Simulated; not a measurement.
# Optical absorption of NaI by r²SCAN, PBE and PBEsol

NaI in the cubic space group Fm3̄m, with a = 6.473 Å. The same cell was run with r²SCAN, PBE and PBEsol on 10 × 10 × 10 k-points with the bands interpolated in between, for independent particles. The plot shows ε₂.

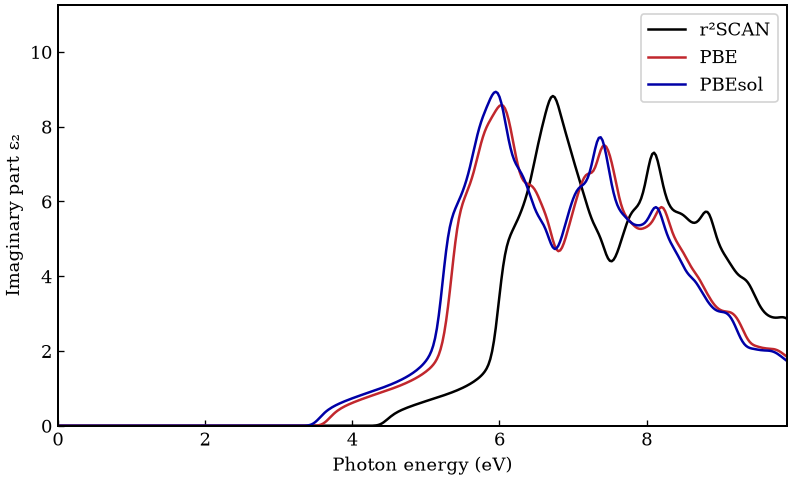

| functional | smallest vertical gap (eV) | ε∞ | one peak of ε₂ (eV) |
| --- | --- | --- | --- |
| r²SCAN | 4.43 | 3.42 | 6.7 |
| PBE | 3.64 | 3.77 | 6.0 |
| PBEsol | 3.51 | 3.85 | 5.9 |

r²SCAN opens the widest vertical gap, 4.43 eV, 0.92 eV more than PBEsol, and has the lowest ε∞. Moved up by 0.75 eV, the curve of PBEsol stays within 11 % of the tallest peak from that of r²SCAN. The attraction between electron and hole is left out; with a gap this wide it binds excitons that shape the first part of a measured spectrum. Local fields are left out. All of these functionals as a rule give too small a gap. Spin–orbit coupling, sizeable for I, isn't included.

Values given without a source come from calculations.

Wall times of the underlying runs (SCF, optical response and bands, NaI, 2 atoms, k-mesh 6×6×6, dense mesh 10×10×10), all on 4 threads of AMD EPYC 7R43 (Zen 3), shared host:

| level | cutoff | wall time |
| --- | --- | --- |
| PBEsol | 420 eV | 8.9 s |
| r2SCAN | 500 eV | 16 s |
| PBE | 420 eV | 8.7 s |
